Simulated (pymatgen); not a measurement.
# WB₂: neutron powder diffraction

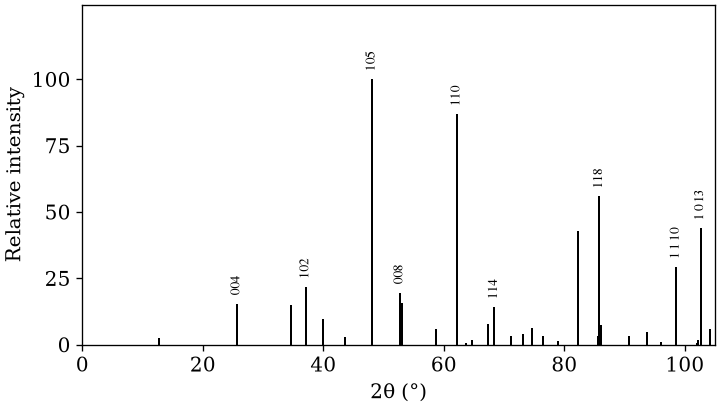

WB₂, hexagonal, space group P6₃/mmc (No. 194); a = 2.983 Å and c = 13.879 Å. What is shown is a simulation from the crystal structure: neutrons of 1.5402 Å, from 0° to 105°, kinematic theory, B factors of 0.2 to 0.5 Å². Lines under 0.5 % of the strongest are left out.

The highest line, (105), stands at 2θ = 48.06° (d = 1.891 Å). The next strongest, (110) at 62.17°, reaches 87 % of it. Towards low angles the pattern ends with (002) at 12.74°, from planes 6.939 Å apart. (105) gathers 12 equivalent planes, which helps it to its height in a powder. The lines (004), (008) and (0 0 10) are orders of reflection by the same planes, stacked along the long c axis.

The run (pymatgen, neutron powder pattern, B2W) took 2.5 s on 1 thread of Intel Xeon Platinum 8488C (Sapphire Rapids), shared host.
